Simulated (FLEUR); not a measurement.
# A series of single points on TiAu

System: TiAu (2 atoms in the cell).
Method: Kohn-Sham DFT of a periodic cell, LDA, all-electron, no spin polarisation (FLEUR MaX-R8.1 (later development tree)).

The 5 runs differ only in the geometry, by an even scaling of the cell at fixed fractional positions. The structure derives from an entry of the Crystallography Open Database.

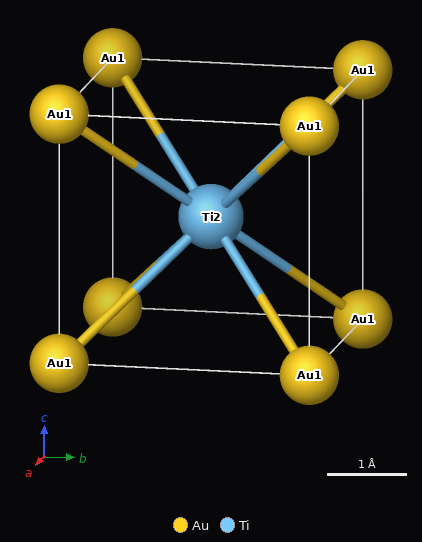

Figure 1. The structure of run 3 (ball-and-stick view of the cell of the calculation, seen slightly off an axis; atoms are numbered from 1 in the order of the input). An atom can appear more than once, as a periodic image.

## Input of run 3
```
<?xml version="1.0" encoding="UTF-8" standalone="no"?>
<fleurInput fleurInputVersion="0.39">
   <comment>
      TiAu                                                                                                
   </comment>
   <calculationSetup>
      <cutoffs Kmax="4.1" Gmax="12.7" GmaxXC="12.7" numbands="0"/>
      <scfLoop itmax="60" minDistance="0.00001" maxIterBroyd="15" imix="Anderson" alpha="0.05" precondParam="0.0" spinf="2.0" sdNocoIR="T"/>
      <coreElectrons ctail="T" frcor="F" kcrel="0" coretail_lmax="0"/>
      <xcFunctional name="vwn" relativisticCorrections="F"/>
      <magnetism jspins="1"/>
      <soc l_soc="F" theta="0.0" phi="0.0" spav="F"/>
      <expertModes spex="0" secvar="F"/>
      <geometryOptimization l_f="F" forcealpha="1.0" forcemix="BFGS" epsdisp="0.00001" epsforce="0.00001"/>
      <ldaU l_linMix="F" mixParam="0.05" spinf="1.0"/>
   </calculationSetup>
   <cell>
      <bzIntegration valenceElectrons="31.0" mode="hist" fermiSmearingEnergy="0.00183747">
         <kPointListSelection listName="default-1"/>
         <!-- k-points included here -->
         <xi:include xmlns:xi="http://www.w3.org/2001/XInclude" href="kpts.xml"> </xi:include>
      </bzIntegration>
      <!-- symmetry operations included here -->
      <xi:include xmlns:xi="http://www.w3.org/2001/XInclude" href="sym.xml"> </xi:include>
      <bulkLattice scale="1.0000000000">
         <bravaisMatrix>
            <row-1>    6.1491688094483994     0.0000000000000000     0.0000000000000000</row-1>
            <row-2>    0.0000000000000000     6.1491688094483994     0.0000000000000000</row-2>
            <row-3>    0.0000000000000000     0.0000000000000000     6.1491688094483994</row-3>
         </bravaisMatrix>
      </bulkLattice>
   </cell>
   <atomSpecies>
      <species name="Gold (Au)" element="Au" atomicNumber="79">
         <mtSphere radius="2.39" gridPoints="817" logIncrement="0.016"/>
         <atomicCutoffs lmax="10" lnonsphr="10"/>
         <electronConfig flipSpins="F">
            <coreConfig>(1s1/2) (2s1/2) (2p1/2) (2p3/2) (3s1/2) (3p1/2) (3p3/2) (4s1/2) (3d3/2) (3d5/2) (4p1/2) (4p3/2) (4d3/2) (4d5/2) (4f5/2) (4f7/2)</coreConfig>
            <valenceConfig>(5s1/2) (5p1/2) (5p3/2) (6s1/2) (5d3/2) (5d5/2)</valenceConfig>
            <stateOccupation state="(6s1/2)" spinUp="0.500000" spinDown="0.500000"/>
         </electronConfig>
         <energyParameters s="6" p="6" d="5" f="5"/>
         <lo type="SCLO" l="0" n="5" eDeriv="0"/>
         <lo type="SCLO" l="1" n="5" eDeriv="0"/>
         <lo type="SCLO" l="1" n="5" eDeriv="1"/>
         <lo type="SCLO" l="2" n="5" eDeriv="2"/>
         <lo type="SCLO" l="3" n="5" eDeriv="2"/>
      </species>
      <species name="Titanium (Ti)" element="Ti" atomicNumber="22">
         <mtSphere radius="2.39" gridPoints="817" logIncrement="0.015"/>
         <atomicCutoffs lmax="10" lnonsphr="10"/>
         <electronConfig flipSpins="F">
            <coreConfig>(1s1/2) (2s1/2) (2p1/2) (2p3/2)</coreConfig>
            <valenceConfig>(3s1/2) (3p1/2) (3p3/2) (4s1/2) (3d3/2) (3d5/2)</valenceConfig>
            <stateOccupation state="(3d3/2)" spinUp="0.400000" spinDown="0.400000"/>
            <stateOccupation state="(3d5/2)" spinUp="0.600000" spinDown="0.600000"/>
         </electronConfig>
         <energyParameters s="4" p="4" d="3" f="4"/>
         <lo type="SCLO" l="0" n="3" eDeriv="0"/>
         <lo type="SCLO" l="1" n="3" eDeriv="0"/>
         <lo type="SCLO" l="1" n="3" eDeriv="1"/>
         <lo type="SCLO" l="2" n="3" eDeriv="2"/>
         <lo type="SCLO" l="3" n="4" eDeriv="2"/>
      </species>
   </atomSpecies>
   <atomGroups>
      <atomGroup species="Gold (Au)">
         <relPos label="                   1">.0000000000 .0000000000 .0000000000</relPos>
         <force calculate="T" relaxXYZ="TTT"/>
      </atomGroup>
      <atomGroup species="Titanium (Ti)">
         <relPos label="                   2">1.000/2.000 1.000/2.000 1.000/2.000</relPos>
         <force calculate="T" relaxXYZ="TTT"/>
      </atomGroup>
   </atomGroups>
   <output dos="F" band="F" slice="F">
      <checks vchk="F" cdinf="F"/>
      <bandDOS minEnergy="-.5*Htr" maxEnergy="0.5*Htr" sigma="0.015" storeEVData="T"/>
      <vacuumDOS vacdos="F" integ="F" star="F" nstars="0" locx1="0.0" locy1="0.0" locx2="0.0" locy2="0.0" nstm="0" tworkf="0.0"/>
      <unfoldingBand unfoldBand="F" supercellX="1" supercellY="1" supercellZ="1"/>
      <plotting iplot="0" polar="F">
         <plot TwoD="T" vec1="  1.0  0.0  0.0" vec2="  0.0  1.0  0.0" vec3="  0.0  0.0  1.0" zero="  0.0  0.0  0.0" file="plot"/>
      </plotting>
      <chargeDensitySlicing numkpt="0" minEigenval="0.0" maxEigenval="0.0" nnne="0" pallst="F"/>
      <specialOutput eonly="F"/>
      <moessbauerParams electricFieldGradient="T" isomerShift="T" coreHyperfine="T" valenceHyperfine="T"/>
      <magneticCircularDichroism mcd="F" energyLo="-10.0" energyUp="0.0"/>
   </output>
  <!-- We include the file relax.xml here to enable relaxations (see documentation) -->
  <xi:include xmlns:xi="http://www.w3.org/2001/XInclude" href="relax.xml"> <xi:fallback/> </xi:include>
</fleurInput>
```

Command:
```bash
inpgen -f crystal.txt -profile fastHighL; fleur_MPI
```

Run 4 has the same physical settings and fractional positions; its lattice vectors (Å) are:
```
   3.296821    0.000000    0.000000
   0.000000    3.296821    0.000000
   0.000000    0.000000    3.296821
```

## Results, with one run withheld

| run | volume per atom (Å³) | free energy per atom, from the lowest run given (meV) |
| --- | --- | --- |
| 1 | 16.194 | 0.00 |
| 2 | 16.538 | 3.80 |
| 3 | 17.228 | 31.60 |
| 4 | 17.917 | ? |
| 5 | 18.261 | 113.05 |

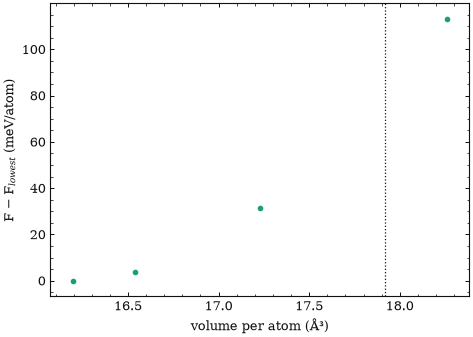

Figure 2. Free energy per atom of the runs given; the dotted line marks run 4.

What should run 4 give?

A quadratic polynomial in V^(−2/3) (the Birch–Murnaghan form), fitted to the 4 runs given, misses them by at most 0.08 meV per atom. With x = V^(−2/3) − 0.15110 Å⁻², it reads F = 20.926 − 8045.9 x + 7.7152e+05 x² (meV per atom). At run 4 it gives 81.30 meV per atom, and the run itself gives 81.51. The fit has no minimum inside this range.

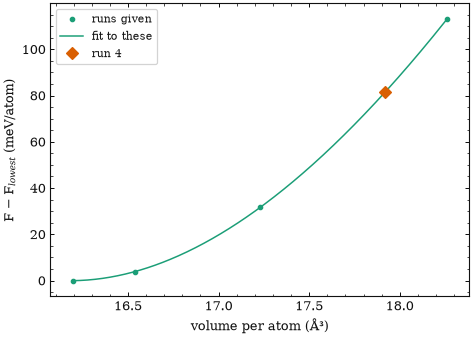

Figure 3. The fit and the withheld run.

## Output (run 4)
```
Welcome to FLEUR        (www.flapw.de)
      MaX-Release 8.1          (www.max-centre.eu)

 ========== k-point set info ==========
 Selected k-point list: default-1
 k-point list type: mesh
 8 x 8 x 8
 Number of k points: 35

 ------------Calculation Setup---------------------------
 Number of MPI-tasks      :            1
 Number of PE/node        :            1
 Number of OMP-threads    :            1
 Most efficient MPI parallelization for:
           1           5           7          35
 Additional eigenvalue parallelization possible
 Number of basis functions:          370
 Approximate size of matrices (H+S) per k-point:         0.002 GB
 --------------------------------------------------------

 Iteration:     1   Distance:      19.15806024 me/bohr^3

 Iteration:     2   Distance:      15.30181209 me/bohr^3

 Iteration:     3   Distance:       8.03721312 me/bohr^3

 Iteration:     4   Distance:       5.66048123 me/bohr^3

 Iteration:     5   Distance:       4.06360730 me/bohr^3

 Iteration:     6   Distance:       2.27750879 me/bohr^3

 Iteration:     7   Distance:       2.00843958 me/bohr^3

 Iteration:     8   Distance:       0.38823772 me/bohr^3

 Iteration:     9   Distance:       0.13009844 me/bohr^3

 Iteration:    10   Distance:       0.02279188 me/bohr^3

 Iteration:    11   Distance:       0.04565844 me/bohr^3

 Iteration:    12   Distance:       0.00535297 me/bohr^3

 Iteration:    13   Distance:       0.00463220 me/bohr^3

 Iteration:    14   Distance:       0.00018825 me/bohr^3

 Iteration:    15   Distance:       0.00019059 me/bohr^3

 Iteration:    16   Distance:       0.00014061 me/bohr^3

 Iteration:    17   Distance:       0.00005033 me/bohr^3

 Iteration:    18   Distance:       0.00001330 me/bohr^3

 Iteration:    19   Distance:       0.00000625 me/bohr^3

 ********************************************************************
 Run finished successfully
 Stop message:
   all done
 ********************************************************************
```

Notes: Spin–orbit coupling is left out, which matters for Au.

Run times: 5 timed runs behind this (LDA equation of state; inputs of 2 atoms) took 31 to 37 s of wall time each (median 33 s), on one thread of Arm Neoverse V2. The hosts were shared, so the times are rough.
